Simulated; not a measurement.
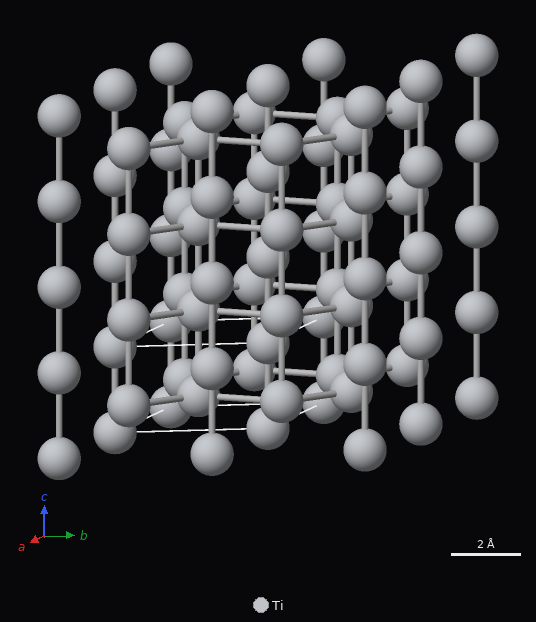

Figure 1. The input geometry (ball-and-stick view of the cell of the calculation, repeated 2 × 2 × 4, seen slightly off an axis).

# Run report: Ti, single-point calculation

The run: single-point calculation of Ti (P6/mmm, 3 atoms in the cell). Method and program: DFT, PBE, plane waves, PAW, no spin polarisation.

The structure derives from a Materials Project entry.

### The input
```yaml
crystal:
  lattice:
    - [4.5374585255, 0.0, 0.0]
    - [-2.2687292627, 3.9295543517, 0.0]
    - [0.0, 0.0, 2.5533703857]
  atoms:
    - { symbol: Ti, position: [0.0, 0.0, 0.0] }
    - { symbol: Ti, position: [0.3333333333, 0.6666666667, 0.5] }
    - { symbol: Ti, position: [0.6666666667, 0.3333333333, 0.5] }
basis:
  ecutwfc: 420
kpoints:
  mp_grid: { grid: [12, 12, 14] }
hamiltonian:
  xc: pbe
scf:
  occupations: { method: gaussian, width: 0.1 }
  initial_density: { chi_scale: 0.1 }
output:
  forces: true
  eigenvalues: true
  stress: true
```

Run on 1 thread of Arm Neoverse N1, 90 GiB of memory available, shared host.

Launched with:
```bash
dft run input.yaml --threads 1 --pin off --max-ram 1331MiB --backend cpu --events-out ev --progress --plain --runs-dir out
```

### The program's output
```
Engine: dft, aarch64-unknown-linux-gnu
Pseudopotentials: kind: paw
Pseudopotential: Ti, paw, valence charge 12, recommended cutoff 420 eV (normal), Ti.paw
Functional definition: PBE
  parameter kappa = 0.804
  parameter beta = 0.06672455060314922
  exchange = pbe_x(kappa = kappa, mu = beta*pi^2/3)
  correlation = pbe_c(beta = beta)
Crystal: 3 atoms, lattice volume = 45.527 Å³
Basis set: ecut = 420 eV, 915 PW (Γ), exchange–correlation on 64×64×36 points (8 copies of the dense FFT grid, shifted against one another)
Bands: 22, of which v1, the nominal top of the filled ones, is band 18 counted from 1 (17 counted from 0)
Symmetry: 24 space group operations
Space group: P6/mmm (ITA 191), of the structure as read, at distance tolerance 3.6e-5 Å
k-points: 152 of 2016
Non-local potential: Ti, projectors of the file, l = 0: 3, l = 1: 2, l = 2: 3, l = 3: 1
PAW form: soft (Blöchl's): semilocal exchange-correlation on the pseudo side does not see the compensation charge
PAW one-centre angular grid: Ti, 590 points (default); XC on 64 Gauss nodes
Initial density: superposition of atomic densities (chi_scale 0.1, normalization cell)
Initial wavefunctions: pseudopotential atomic-orbital guess
Functional: x = pbe(κ = 0.804, μ = 0.2195149727645171), c = pbe(β = 0.06672455060314922)
SCF iter   1: F=—  HF=-7499.024847 eV  |F-HF|=—  |Δ(HF+E_count)|=         —  Δρ=5.72e-2  dr2=1.59e0  ethr=3.10e-3  ⟨swp⟩=4.1  Hψ=11734  notcnv=0
preconditioner: auto → none  [metal: Δε(μ)=0.005 eV  Ē_g=2.920 eV  σ=0.100 eV  W_gap=0.03  n_scr=8 (ndim 8)  ℏωp=19.1 eV  f_vac=0.000  D(μ)=2.64/eV (n_scr^D=32)  sad-step TF]
SCF iter   2: F=—  HF=-7498.641910 eV  |F-HF|=—  |Δ(HF+E_count)|=   3.83e-1  Δρ=3.06e-2  dr2=4.97e-1  ethr=3.10e-3  ⟨swp⟩=2.0  Hψ=5823  notcnv=0
SCF iter   3: F=—  HF=-7498.525748 eV  |F-HF|=—  |Δ(HF+E_count)|=   1.16e-1  Δρ=2.85e-3  dr2=5.18e-3  ethr=1.38e-3  ⟨swp⟩=2.1  Hψ=4859  notcnv=0
SCF iter   4: F=—  HF=-7498.527141 eV  |F-HF|=—  |Δ(HF+E_count)|=   1.39e-3  Δρ=8.64e-4  dr2=3.01e-4  ethr=1.44e-5  ⟨swp⟩=2.6  Hψ=5948  notcnv=0
SCF iter   5: F=—  HF=-7498.527169 eV  |F-HF|=—  |Δ(HF+E_count)|=   2.79e-5  Δρ=3.84e-4  dr2=6.47e-5  ethr=8.36e-7  ⟨swp⟩=2.1  Hψ=5686  notcnv=0
SCF iter   6: F=—  HF=-7498.527116 eV  |F-HF|=—  |Δ(HF+E_count)|=   5.34e-5  Δρ=1.07e-4  dr2=3.67e-6  ethr=1.80e-7  ⟨swp⟩=2.2  Hψ=4403  notcnv=0
SCF iter   7: F=—  HF=-7498.527115 eV  |F-HF|=—  |Δ(HF+E_count)|=   7.14e-7  Δρ=3.24e-5  dr2=4.70e-7  ethr=1.02e-8  ⟨swp⟩=2.4  Hψ=5551  notcnv=0
SCF iter   8: F=-7498.527115 eV  HF=-7498.527115 eV  |F-HF|=1.30e-8  |Δ(HF+E_count)|=   6.52e-8  Δρ=5.19e-6  dr2=1.53e-8  ethr=2.78e-10  ⟨swp⟩=5.1  Hψ=13497  notcnv=0
SCF 1 converged in 8 iterations: F = -7498.527115 eV  dr2 = 1.53e-8
  greatest PAW one-centre occupation: 0.999 electrons in one spin orbital (limit 2), on the Ti atom at site 0 (counted from 0), in its partial waves of l = 0
SCF converged after 8 iterations
Free energy (F): -7498.527115 eV
Harris-Foulkes:  -7498.527115 eV  (|F-HF|=1.30e-8)
Internal energy: -7498.503799 eV  (E = F + TS)
E sigma→0 (E₀):  -7498.515457 eV
Entropy (-TS):   -0.023316 eV (-7.772 meV/atom)
Fermi energy:    15.377998 eV
--- Per-component energies (eV) ---
  E_band       = -387.866613
  E_kinetic    = 829.091816
  E_local      = -2227.059857  (includes V_loc(G=0)·N_el)
  E_nonlocal   = 25.958595
  E_hartree    = 935.583998
  E_xc         = -295.941971
  E_vxc        = -370.639670  (∫ρ·V_xc dr)
  E_paw        = -3145.069438  (= ΣΔE_a)
  E_vpaw       = -516.383730  (= ΣTr[D̂ρ^β])
  E_aug_tail   = 0.000342  (compensation charges beyond the density's cutoff)
  E_ewald      = -3621.067284
  E_smearing   = -0.023316  (= −TS)
  E_closure    = -0.000000  (closes the sum)
  Σ components = -7498.527115   (vs F -7498.527115, Δ=0.00e0)
--- Forces (eV/Å), atoms counted from 1 ---
  atom   1  Ti     0.00000000    -0.00000000     0.00000000
  atom   2  Ti    -0.00000000     0.00000000     0.00000000
  atom   3  Ti     0.00000000    -0.00000000     0.00000000
  max |Σ_I F_I| component: 4.19e-30 eV/Å
--- Stress (GPa, compression-positive) ---
       11.513797       0.000000       0.000000
        0.000000      11.513797       0.000000
        0.000000       0.000000      30.424842
  P = ⅓ Tr σ = 17.8175 GPa (178.175 kbar)
--- Band table (eV; the first three rows and the last of 152) ---
  k-point 0: bands = ["-41.0599", "-40.8508", "-40.6941", "-17.4243", "-17.4243", "-17.3948", "-17.3948", "-16.7131", "-16.6843", "-16.6843", "-16.5443", "-16.4863", "9.2183", "13.3155", "14.6109", "14.6109", "14.6758", "14.6758", "14.9726", "15.6123", "16.8074", "16.8074"]
  k-point 1: bands = ["-41.0498", "-40.8440", "-40.6860", "-17.4133", "-17.4133", "-17.3869", "-17.3869", "-16.7681", "-16.6829", "-16.6829", "-16.6046", "-16.5402", "9.3656", "13.4718", "14.5398", "14.5398", "14.6306", "14.6306", "15.1904", "15.7715", "16.8115", "16.8115"]
  k-point 2: bands = ["-41.0214", "-40.8249", "-40.6632", "-17.3819", "-17.3819", "-17.3646", "-17.3646", "-16.9205", "-16.7717", "-16.6898", "-16.6795", "-16.6795", "9.7906", "13.8982", "14.3275", "14.3275", "14.4969", "14.4969", "15.8220", "16.2438", "16.8283", "16.8283"]
  k-point 151: bands = ["-40.8438", "-40.6239", "-40.6239", "-17.8294", "-17.6835", "-17.6835", "-17.2069", "-17.1275", "-17.1275", "-16.9562", "-16.9562", "-16.5925", "12.4067", "13.8408", "13.8408", "14.1844", "14.1844", "14.9328", "16.3912", "16.3912", "16.6177", "16.6177"]
```

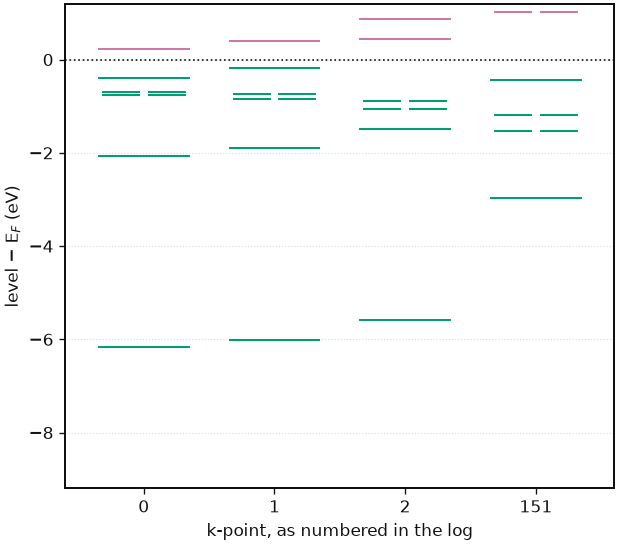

Figure 2. Kohn–Sham levels near the Fermi level (dotted) at the few k-points that the log prints; levels within 0.02 eV of each other stand side by side. The system is metallic on the full mesh.

### Results in brief

| quantity | value |
| --- | --- |
| outcome | converged |
| space group (tolerance 0.01 Å) | P6/mmm (191) |
| electrons treated | 36 |
| free energy | −7498.5271 eV |
| Fermi energy | 15.378 eV |
| gap on the k-point mesh | none (metallic) |
| pressure | 17.82 GPa |
| largest force (length of the vector) | under 0.001 eV/Å |
| wall time | 17 s |
| peak memory | 0.38 GiB |

### Remarks

Settings chosen away from the usual ones: scf.initial_density.chi_scale set to 0.1.
